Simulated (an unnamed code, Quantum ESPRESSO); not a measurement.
System: HfCo (Pm-3m), space group Pm-3m.

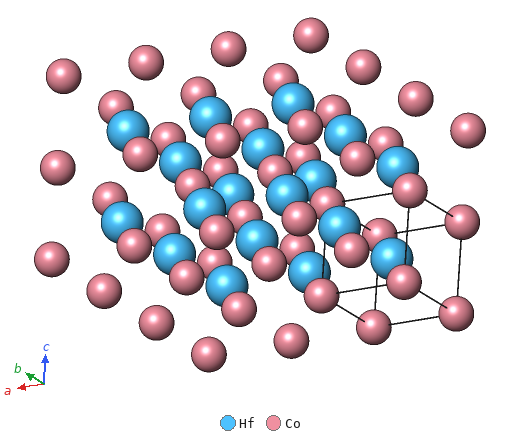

The structure (hafnium blue, cobalt pink). 3×3×2 cells are drawn. Some periodic images of atoms are drawn too.

```xyz
2
Lattice="3.1086 0.0000 0.0000 0.0000 3.1086 0.0000 0.0000 0.0000 3.1086" Properties=species:S:1:pos:R:3 pbc="T T T"
Hf    1.5543    1.5543    1.5543
Co    0.0000    0.0000    0.0000
```

Computed with the unnamed code: DFT PBEsol, scalar-relativistic, plane waves, PAW. Run with cutoff 420 eV, 6×6×6 k-mesh, Methfessel-Paxton occupations, smearing width 0.2 eV, 8×8×8 scattering mesh, electron occupations off, 2×2×2 q-mesh. The resistivity is not converged: the component that moves most changes by 103 % between the two finest meshes at 300 K. No spin–orbit coupling, which matters for Hf.

Phonon-limited, linearised Boltzmann equation on a 8x8x8 mesh.

Q: Give the resistivity against temperature at this level of theory.

Above the Debye range the phonon population grows as T, and so does the scattering: the resistivity is close to linear in T. The resistivity, along x is 21.4 μΩ cm at 300 K, going as T^1.1 above 200 K.

Table of resistivity, along x by temperature:

```tsv
temperature (K)	resistivity, along x (μΩ cm)
20	0.0189
50	1.09
77	3.28
100	5.32
150	9.60
200	13.7
300	21.4
400	29.1
600	44.9
800	61.3
```

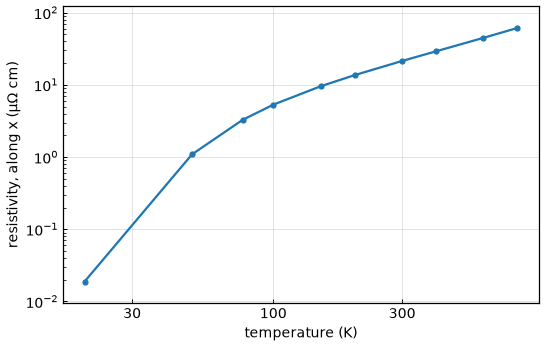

Resistivity, along x against temperature.

Run time: 25 s on 4 threads of Arm Neoverse V2, shared host (unnamed code, DFPT phonons and electron-phonon coupling, PBEsol, HfCo, 2 atoms, k-mesh 6×6×6, cutoff 420 eV, q-mesh 2×2×2, dense mesh 8×8×8).

[Logs are printed without paths, hosts, clocks, repeated set-up lines and the standing remarks that a program may print on its own settings, such as how far it seeks lower states.]

[Hosts, paths, dates, database ids (printed as entryN), source tags and the programs' standing remarks are cut or masked in the printed files.]

[This study's Quantum ESPRESSO runs used version 7.5.]
